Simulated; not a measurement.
# Neighbours in Ca₂Sn, shell by shell

Ca₂Sn in the cubic space group Fm3̄m; a = 7.470 Å. The picture shows the structure after relaxing cell and atoms with PBEsol.

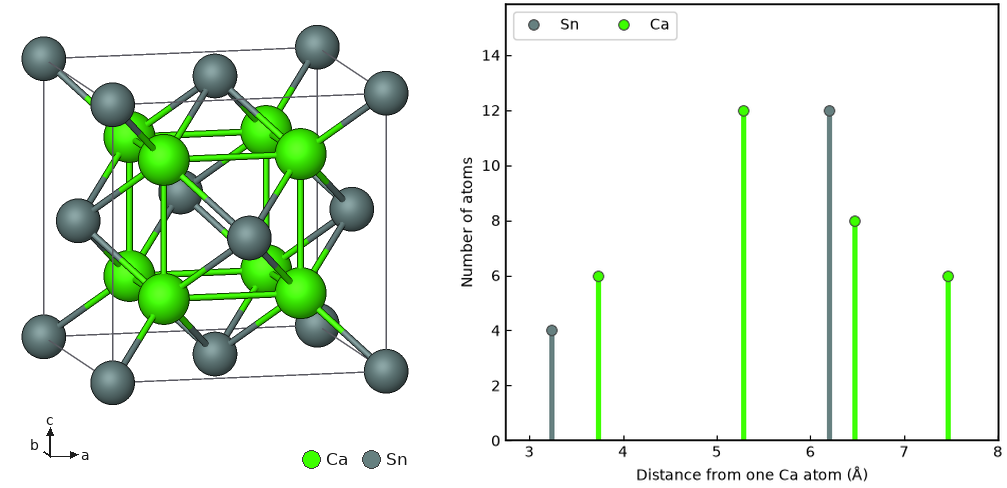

Counting outward from one Ca, the atoms come in shells: 4 Sn at 3.23 Å, 6 Ca at 3.74 Å, 12 Ca at 5.28 Å and 12 Sn at 6.19 Å. A pair distribution function has its peaks at these distances, each broadened by the atoms' motion. The nearest other Ca atoms lie 3.74 Å away, 1.15 times as far as the first shell.

```
distance (Å)  element  atoms
       3.235       Sn      4
       3.735       Ca      6
       5.282       Ca     12
       6.194       Sn     12
       6.469       Ca      8
       7.470       Ca      6
```

Whether Ca₂Sn takes this structure at room conditions isn't tested here.

Run time: 2.2 s on 4 threads of Arm Neoverse V2, shared host (cell relaxation, PBEsol, Ca2Sn, 3 atoms, k-mesh 6×6×6, cutoff 420 eV).
